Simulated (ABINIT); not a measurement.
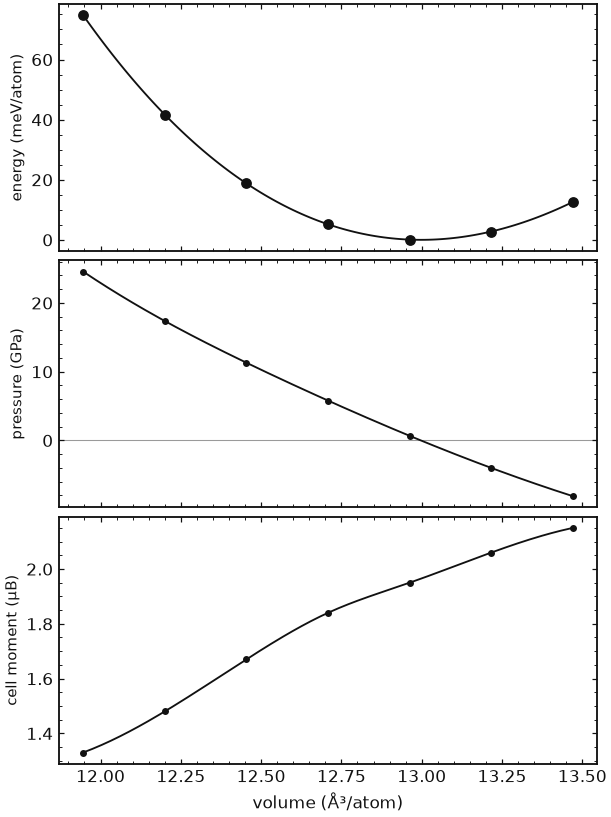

The plot gives the computed energy, pressure and cell moment against volume for CoIr, space group P-6m2 (No. 187).

Structure:
```xyz
2
Lattice="2.6746 0.0000 0.0000 -1.3373 2.3163 0.0000 0.0000 0.0000 4.1025" Properties=species:S:1:pos:R:3 pbc="T T T"
Ir    1.3373    0.7721    2.0513
Co    0.0000    0.0000    0.0000
```

Computed with ABINIT 10.8.3: plane-wave DFT, collinear spins; energies at scaled volumes of the given cell, shape and fractions fixed, counted from the fit's minimum, third-order Birch-Murnaghan fit. Level: PBE, collinear spin.

- k mesh: 11×11×7
- occupations: Fermi–Dirac
- smearing width: 0.05 eV
- potentials: JTH PAW PBE v2.0
- wave cutoff: 707.5 eV
- program settings: ecut fine grid 1306.15 eV

**Give the fitted equation-of-state parameters.**

A third-order Birch–Murnaghan fit gives V0 = 13.00 Å³/atom, B0 = 248 GPa and B′ = 3.5.

**Read off the course of the pressure.**

It falls from 24.56 GPa at volume 11.95 Å³/atom to −8.12 GPa at 13.47 Å³/atom, and changes sign near 13.00 Å³/atom.

**What does the cell moment do across the range?**

It rises from 1.33 μB at volume 11.95 Å³/atom to 2.15 μB at 13.47 Å³/atom.

Note: pressures at fixed basis lie under the slope of the energies; shape and atomic fractions are frozen while scaling, which makes layered, chain and framework solids too stiff.

Run time: the PBE equation of state behind this (2 atoms in its input) took 23 min of wall time on one thread of Intel Xeon Platinum 8259CL (Skylake/Cascade Lake). The command was `abinit run.abi > log 2>&1`. The host was shared with other jobs.
